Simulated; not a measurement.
**LiB2C2: a listed cell, distorted in several ways**

Aim: see how energy, forces, stress and gap of LiB2C2 answer to moves of single atoms, random distortions, further strains and shifts, other functionals. Nothing is relaxed unless a step says so.

Program: an electronic-structure code. Level of theory: DFT PBE, scalar-relativistic, plane waves, PAW. These are calculated values, not measurements.

## Step 1: Starting point

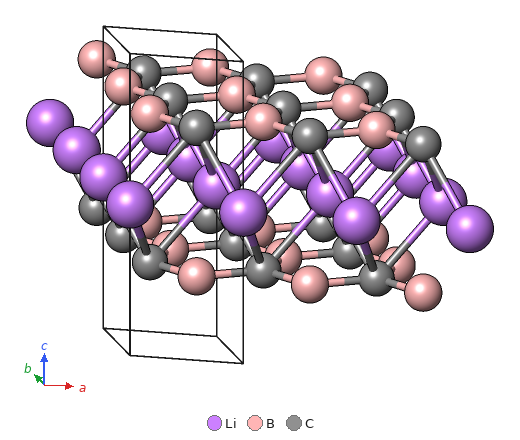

The starting structure, seen slightly off an axis (lithium purple, boron pink, carbon grey). 3×3×1 cells are drawn. Atoms on the faces are drawn again on the opposite ones.

As a file:

```cif
data_structure
_symmetry_space_group_name_H-M 'P-3m1'
_symmetry_Int_Tables_number 164
_cell_length_a 2.7146
_cell_length_b 2.7146
_cell_length_c 7.1181
_cell_angle_alpha 90.000
_cell_angle_beta 90.000
_cell_angle_gamma 120.000
_cell_volume 45.43
loop_
_atom_site_label
_atom_site_type_symbol
_atom_site_symmetry_multiplicity
_atom_site_Wyckoff_symbol
_atom_site_fract_x
_atom_site_fract_y
_atom_site_fract_z
_atom_site_occupancy
Li1 Li 1 b 0.00000 0.00000 0.50000 1
B1 B 2 d 0.33333 0.66667 0.74981 1
C1 C 2 d 0.33333 0.66667 0.25822 1
```

The structure comes from the Materials Project (structure only).

## Step 2: A distortion that keeps the symmetry

Against the listed cell: strain xx, yy, zz, yz, xz, xy = +1.7, +1.7, +3.2, +0.0, +0.0, +0.0 %; atoms moved by 0.15 Å root mean square, at most 0.24 Å.

input.yaml

```yaml
crystal:
  lattice:
    - [2.7619605391, 0.0, 0.0]
    - [-1.3809802695, 2.3919279911, 0.0]
    - [0.0, 0.0, 7.3488914588]
  atoms:
    - { symbol: Li, position: [0.0, 0.0, 0.5] }
    - { symbol: B, position: [0.33333333, 0.66666667, 0.7455451084] }
    - { symbol: B, position: [0.66666667, 0.33333333, 0.2544548916] }
    - { symbol: C, position: [0.33333333, 0.66666667, 0.2912641541] }
    - { symbol: C, position: [0.66666667, 0.33333333, 0.7087358459] }
basis:
  ecutwfc: 420
kpoints:
  mp_grid: { grid: [15, 15, 6] }
hamiltonian:
  xc: pbe
scf:
  occupations: { method: gaussian, width: 0.1 }
output:
  forces: true
  stress: true
  eigenvalues: true
  populations: true
```

Command:

```sh
dft run input.yaml --threads 1 --pin off --max-ram 1331MiB --backend cpu --events-out ev --progress --plain --runs-dir out
```

Log (excerpt; [...] marks lines left out):

```text
Warning: RAYON_NUM_THREADS=1 ignored (pool sized by the plan → 1); use --threads N
[...]
Pseudopotentials: kind: paw
Pseudopotential: Li, paw, valence charge 3, recommended cutoff 420 eV (normal), Li.paw
Pseudopotential: B, paw, valence charge 3, recommended cutoff 420 eV (normal), B.paw
Pseudopotential: C, paw, valence charge 4, recommended cutoff 420 eV (normal), C.paw
Functional definition: PBE
[...]
Crystal: 5 atoms, lattice volume = 48.550 Å³
Basis set: ecut = 420 eV, 967 PW (Γ), exchange–correlation on 40×40×100 points (8 copies of the dense FFT grid, shifted against one another)
Bands: 14, of which v1, the nominal top of the filled ones, is band 9 counted from 1 (8 counted from 0)
Symmetry: 12 space group operations
Space group: P-3m1 (ITA 164), of the structure as read, at distance tolerance 3.6e-5 Å
k-points: 146 of 1350
[...]
SCF iter   1: F=—  HF=-1017.771401 eV  |F-HF|=—  |Δ(HF+E_count)|=         —  Δρ=8.83e-3  dr2=7.43e-2  ethr=1.77e-3  ⟨swp⟩=6.0  Hψ=12331  notcnv=0
[...]
SCF iter   6: F=-1017.757085 eV  HF=-1017.757085 eV  |F-HF|=2.77e-9  |Δ(HF+E_count)|=   1.05e-7  Δρ=2.81e-6  dr2=2.07e-9  ethr=4.92e-10  ⟨swp⟩=8.0  Hψ=9993  notcnv=0
[...]
SCF converged after 6 iterations
Free energy (F): -1017.757085 eV
[...]
E sigma→0 (E₀):  -1017.753369 eV
Entropy (-TS):   -0.007432 eV (-1.486 meV/atom)
Fermi energy:    4.253813 eV
[...]
--- Forces (eV/Å), atoms counted from 1 ---
  atom   1  Li     0.00000000     0.00000000     0.00000000
  atom   2  B      0.00000000    -0.00000000    -2.48047621
  atom   3  B     -0.00000000     0.00000000     2.48047621
  atom   4  C      0.00000000    -0.00000000    -2.86408123
  atom   5  C     -0.00000000     0.00000000     2.86408123
[...]
--- Stress (GPa, compression-positive) ---
      -13.187983       0.000000       0.000000
        0.000000     -13.187983      -0.000000
        0.000000      -0.000000      -0.654811
  P = ⅓ Tr σ = -9.0103 GPa (-90.103 kbar)
--- Band table (eV; the first three rows and the last of 146) ---
  k-point 0: bands = ["-40.1535", "-9.4373", "-9.1461", "-0.7355", "1.1571", "4.8029", "4.8029", "4.8988", "4.8988", "8.4593", "13.3952", "13.3952", "13.6468", "13.8746"]
[...]
--- Löwdin populations: 5 sites ---
  site symbol       q [e]
     0     Li      2.1824
     1      B      2.9266
     2      B      2.9266
     3      C      4.4262
     4      C      4.4262
  spilling = 0.006597 (of n_electrons = 17.000000)
```

It took 12 s on 1 thread of an x86-64 CPU, shared host; peak memory 0.38 GiB.

Per atom:

| atom | Löwdin electrons |
| --- | --- |
| Li1 | 2.18 |
| B2 | 2.93 |
| B3 | 2.93 |
| C4 | 4.43 |
| C5 | 4.43 |

## Step 3: Changed: eigensolver.kind davidson

input.yaml, as its differences from that of step 2:

```diff
@@ -19,6 +19,6 @@
   occupations: { method: gaussian, width: 0.1 }
+  eigensolver: { kind: davidson }
 output:
   forces: true
+  eigenvalues: true
   stress: true
-  eigenvalues: true
-  populations: true
```

Command:

```sh
dft run input.yaml --threads 1 --pin off --max-ram 1331MiB --backend cpu --events-out ev --progress --plain --runs-dir out
```

Log (excerpt; [...] marks lines left out):

```text
Warning: RAYON_NUM_THREADS=1 ignored (pool sized by the plan → 1); use --threads N
[...]
[... 5 set-up lines as earlier in the session ...]
[...]
Crystal: 5 atoms, lattice volume = 48.550 Å³
Basis set: ecut = 420 eV, 967 PW (Γ), exchange–correlation on 40×40×100 points (8 copies of the dense FFT grid, shifted against one another)
Bands: 14, of which v1, the nominal top of the filled ones, is band 9 counted from 1 (8 counted from 0)
[... 2 set-up lines as earlier in the session ...]
k-points: 146 of 1350
[...]
SCF converged after 6 iterations
Free energy (F): -1017.757085 eV
[...]
E sigma→0 (E₀):  -1017.753369 eV
Entropy (-TS):   -0.007432 eV (-1.486 meV/atom)
Fermi energy:    4.253822 eV
[...]
--- Forces (eV/Å), atoms counted from 1 ---
  atom   1  Li     0.00000000    -0.00000000     0.00000000
  atom   2  B      0.00000000    -0.00000000    -2.48047433
  atom   3  B     -0.00000000     0.00000000     2.48047433
  atom   4  C      0.00000000    -0.00000000    -2.86405348
  atom   5  C     -0.00000000     0.00000000     2.86405348
[...]
--- Stress (GPa, compression-positive) ---
      -13.188052       0.000000       0.000000
        0.000000     -13.188052      -0.000000
        0.000000      -0.000000      -0.654911
  P = ⅓ Tr σ = -9.0103 GPa (-90.103 kbar)
--- Band table (eV; the first three rows and the last of 146) ---
  k-point 0: bands = ["-40.1535", "-9.4373", "-9.1461", "-0.7355", "1.1571", "4.8029", "4.8029", "4.8988", "4.8988", "8.4593", "13.3952", "13.3952", "13.6468", "13.8746"]
[...]
```

Wall time 14 s (1 thread of an x86-64 CPU, shared host); peak memory 0.36 GiB.

| run | ending | energy change | pressure (GPa) | gap (eV) | force (eV/Å) | cycles | time |
| --- | --- | --- | --- | --- | --- | --- | --- |
| step 2 | converged | 0 | -9.0 | 0.00 | 2.86 | 6 | 12 s |
| variant | converged | 0.0 meV/atom | -9.0 | 0.00 | 2.86 | 6 | 14 s |

Energy and cycle count are those of the reference, so the change (solver) left the result and the number of cycles as they were.

## Step 4: Functional and cell changed: PBEsol

Against the listed cell: strain xx, yy, zz, yz, xz, xy = +3.6, +3.6, +3.6, +0.0, +0.0, +0.0 %.

input.yaml

```yaml
crystal:
  lattice:
    - [2.8128872659, 0.0, 0.0]
    - [-1.4064436329, 2.4360318303, 0.0]
    - [0.0, 0.0, 7.3756553381]
  atoms:
    - { symbol: Li, position: [0.0, 0.0, 0.5] }
    - { symbol: B, position: [0.33333333, 0.66666667, 0.749813] }
    - { symbol: B, position: [0.66666667, 0.33333333, 0.250187] }
    - { symbol: C, position: [0.33333333, 0.66666667, 0.258219] }
    - { symbol: C, position: [0.66666667, 0.33333333, 0.741781] }
basis:
  ecutwfc: 420
kpoints:
  mp_grid: { grid: [15, 15, 6] }
hamiltonian:
  xc: pbesol
scf:
  occupations: { method: gaussian, width: 0.1 }
output:
  forces: true
  stress: true
  eigenvalues: true
```

Command:

```sh
dft run input.yaml --threads 1 --pin off --max-ram 1331MiB --backend cpu --events-out ev --progress --plain --runs-dir out
```

Log (excerpt; [...] marks lines left out):

```text
Warning: RAYON_NUM_THREADS=1 ignored (pool sized by the plan → 1); use --threads N
[...]
[... 4 set-up lines as earlier in the session ...]
Functional definition: PBEsol
[...]
Crystal: 5 atoms, lattice volume = 50.540 Å³
Basis set: ecut = 420 eV, 997 PW (Γ), exchange–correlation on 40×40×100 points (8 copies of the dense FFT grid, shifted against one another)
Bands: 14, of which v1, the nominal top of the filled ones, is band 9 counted from 1 (8 counted from 0)
[... 1 set-up line as earlier in the session ...]
Space group: P-3m1 (ITA 164), of the structure as read, at distance tolerance 3.7e-5 Å
k-points: 146 of 1350
[...]
SCF converged after 6 iterations
Free energy (F): -1001.274812 eV
[...]
E sigma→0 (E₀):  -1001.270707 eV
Entropy (-TS):   -0.008210 eV (-1.642 meV/atom)
Fermi energy:    3.826715 eV
[...]
--- Forces (eV/Å), atoms counted from 1 ---
  atom   1  Li     0.00000000     0.00000000     0.00000000
  atom   2  B      0.00000000     0.00000000    -0.25379277
  atom   3  B     -0.00000000     0.00000000     0.25379277
  atom   4  C      0.00000000    -0.00000000     0.03578658
  atom   5  C     -0.00000000     0.00000000    -0.03578658
[...]
--- Stress (GPa, compression-positive) ---
      -23.402664      -0.000000      -0.000000
       -0.000000     -23.402664       0.000000
        0.000000       0.000000      -4.538180
  P = ⅓ Tr σ = -17.1145 GPa (-171.145 kbar)
--- Band table (eV; the first three rows and the last of 146) ---
  k-point 0: bands = ["-40.4329", "-9.4262", "-9.1824", "-0.9384", "0.8558", "4.2455", "4.2455", "4.3060", "4.3060", "8.4694", "12.9673", "12.9673", "13.3412", "13.3412"]
[...]
```

Wall time 10 s (1 thread of an x86-64 CPU, shared host); peak memory 0.4 GiB.

## Step 5: Functional and cell changed: r2SCAN

Against the listed cell: strain xx, yy, zz, yz, xz, xy = -3.5, -3.5, -3.5, +0.0, +0.0, +0.0 %.

input.yaml, as its differences from that of step 4:

```diff
@@ -2,5 +2,5 @@
   lattice:
-    - [2.8128872659, 0.0, 0.0]
-    - [-1.4064436329, 2.4360318303, 0.0]
-    - [0.0, 0.0, 7.3756553381]
+    - [2.6200389356, 0.0, 0.0]
+    - [-1.3100194678, 2.2690202772, 0.0]
+    - [0.0, 0.0, 6.869988853]
   atoms:
@@ -12,3 +12,3 @@
 basis:
-  ecutwfc: 420
+  ecutwfc: 500
 kpoints:
@@ -16,3 +16,3 @@
 hamiltonian:
-  xc: pbesol
+  xc: r2scan
 scf:
```

Command:

```sh
dft run input.yaml --threads 1 --pin off --max-ram 1331MiB --backend cpu --events-out ev --progress --plain --runs-dir out
```

Log (excerpt; [...] marks lines left out):

```text
Warning: RAYON_NUM_THREADS=1 ignored (pool sized by the plan → 1); use --threads N
[...]
[... 1 set-up line as earlier in the session ...]
Pseudopotential: Li, paw, valence charge 3, recommended cutoff 500 eV (meta_gga), Li.paw
Pseudopotential: B, paw, valence charge 3, recommended cutoff 500 eV (meta_gga), B.paw
Pseudopotential: C, paw, valence charge 4, recommended cutoff 500 eV (meta_gga), C.paw
Functional definition: r2SCAN
[...]
Crystal: 5 atoms, lattice volume = 40.842 Å³
Basis set: ecut = 500 eV, 1045 PW (Γ), exchange–correlation on 80×80×216 points (64 copies of the dense FFT grid, shifted against one another)
Bands: 14, of which v1, the nominal top of the filled ones, is band 9 counted from 1 (8 counted from 0)
[... 1 set-up line as earlier in the session ...]
Space group: P-3m1 (ITA 164), of the structure as read, at distance tolerance 3.4e-5 Å
k-points: 146 of 1350
[...]
SCF converged after 6 iterations
Free energy (F): -1021.549213 eV
[...]
E sigma→0 (E₀):  -1021.545880 eV
Entropy (-TS):   -0.006664 eV (-1.333 meV/atom)
Fermi energy:    5.676138 eV
[...]
--- Forces (eV/Å), atoms counted from 1 ---
  atom   1  Li    -0.00000000    -0.00000000     0.00000000
  atom   2  B     -0.00000000    -0.00000000     0.34027859
  atom   3  B     -0.00000000     0.00000000    -0.34027859
  atom   4  C      0.00000000    -0.00000000     0.04629319
  atom   5  C      0.00000000     0.00000000    -0.04629319
[...]
--- Stress (GPa, compression-positive) ---
       27.438870      -0.000000       0.000000
       -0.000000      27.438870       0.000000
        0.000000       0.000000       3.659467
  P = ⅓ Tr σ = 19.5124 GPa (195.124 kbar)
--- Band table (eV; the first three rows and the last of 146) ---
  k-point 0: bands = ["-40.7037", "-9.7917", "-9.4847", "-0.3408", "1.8243", "6.3328", "6.3328", "6.4177", "6.4177", "11.3439", "16.6493", "16.6493", "17.1226", "17.1226"]
[...]
```

Run time: 19 s. Hardware: 1 thread of an x86-64 CPU, shared host; peak memory 0.49 GiB.

[end of part 1 of 2]
